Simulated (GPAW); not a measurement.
# The band structure of AlGaN₂

AlGaN₂, trigonal, space group P3m1 (No. 156), a = 3.145 Å and c = 5.097 Å. The bands below were taken from an LDA calculation by GPAW (a plane-wave cutoff of 600 eV). Dots are the computed points. Zero is the top of the valence band.

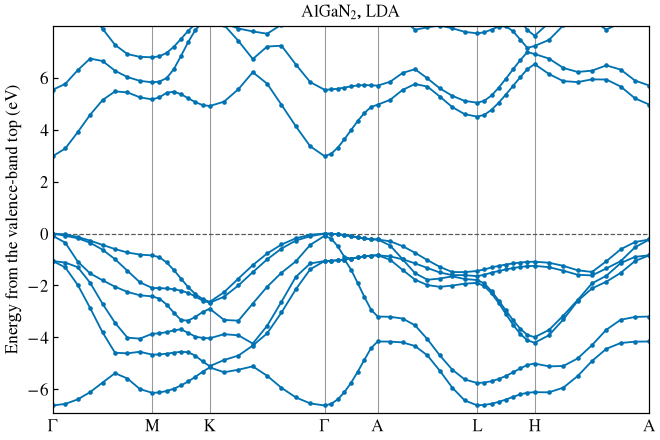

Both band edges lie at Γ on this path. The smallest gap on the path, 2.98 eV, is a vertical one to within 0.01 eV. The uppermost set of filled bands, six in number, spans 6.6 eV on these lines. LDA as a rule gives too small a gap, so the measured one is probably larger. The structure is taken as given: this run doesn't tell whether it is the form that the compound takes at room conditions.

| point | highest filled (eV) | lowest empty (eV) | difference (eV) |
| --- | --- | --- | --- |
| Γ | 0.00 | 2.98 | 2.98 |
| M | −0.84 | 5.17 | 6.01 |
| K | −2.63 | 4.91 | 7.54 |
| A | −0.23 | 4.97 | 5.19 |
| L | −1.44 | 4.50 | 5.95 |
| H | −1.08 | 6.53 | 7.61 |

Wall times in the study that this comes from, which may hold more runs than are used here (GPAW, LDA, AlGaN2, 4 atoms, cutoff 600 eV), all on 4 MPI ranks of Intel Xeon Platinum 8488C (Sapphire Rapids), shared host:

| run | k-mesh | wall time |
| --- | --- | --- |
| SCF | 9×9×6 | 9 s |
| bands | – | 7.6 s |

Each time is that of one step. Some steps read the files of earlier runs, which need not all be listed here.
